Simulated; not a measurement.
# Band structure of SrMoO₃

SrMoO₃ (space group Pm3̄m, No. 221), with a = 3.952 Å. These bands were taken from an LDA calculation by the program (a plane-wave cutoff of 420 eV and 8 × 8 × 8 k-points). Dots are the computed points. Zero is the Fermi level.

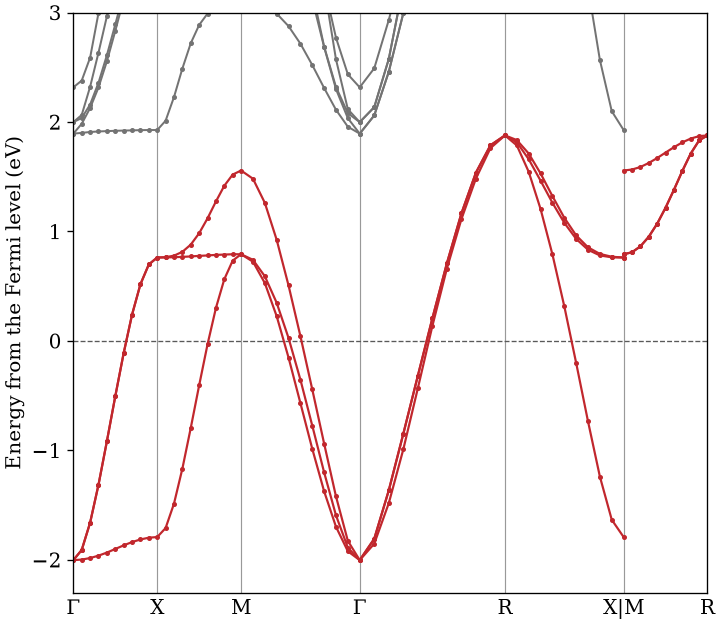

Three bands cross the Fermi level on these lines, so there is no gap. The lowest of them runs from −2.00 eV at Γ to 1.88 eV at R. The run leaves out spin–orbit coupling, which splits some of these bands by up to a few tenths of an eV.

The run (SCF, optical response and bands, LDA, SrMoO3, 5 atoms, k-mesh 8×8×8, cutoff 420 eV, dense mesh 10×10×10) took 27 s on 4 threads of Intel Xeon at 2.70GHz, shared host.
